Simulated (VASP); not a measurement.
# Se: electron bands

Selenium (Se), trigonal, space group P3₁21 (No. 152), with a = 4.366 Å and c = 4.954 Å. These bands were computed with r²SCAN in VASP (a plane-wave cutoff of 350 eV and 6 × 6 × 4 k-points). Dots are the computed points. Zero is the top of the valence band.

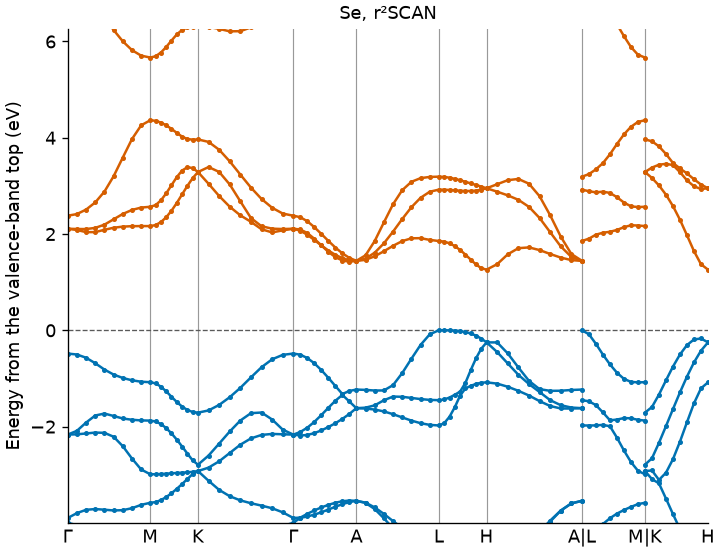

Along this path the valence-band top lies at L and the conduction-band bottom at H. That makes an indirect gap of 1.26 eV. Vertical transitions start at 1.46 eV, between H and L (about 11 % of the way from H). Spin–orbit coupling isn't included.

| point | highest filled (eV) | lowest empty (eV) | difference (eV) |
| --- | --- | --- | --- |
| Γ | −0.48 | 2.11 | 2.59 |
| M | −1.08 | 2.16 | 3.24 |
| K | −1.71 | 3.29 | 5.00 |
| A | −1.23 | 1.44 | 2.67 |
| L | 0.00 | 1.85 | 1.85 |
| H | −0.25 | 1.26 | 1.51 |

Run time: 26 s on 4 MPI ranks of AMD EPYC 9R45 (Zen 5), shared host (VASP, SCF and bands, r2SCAN, Se, 3 atoms, k-mesh 6×6×4, cutoff 350 eV).
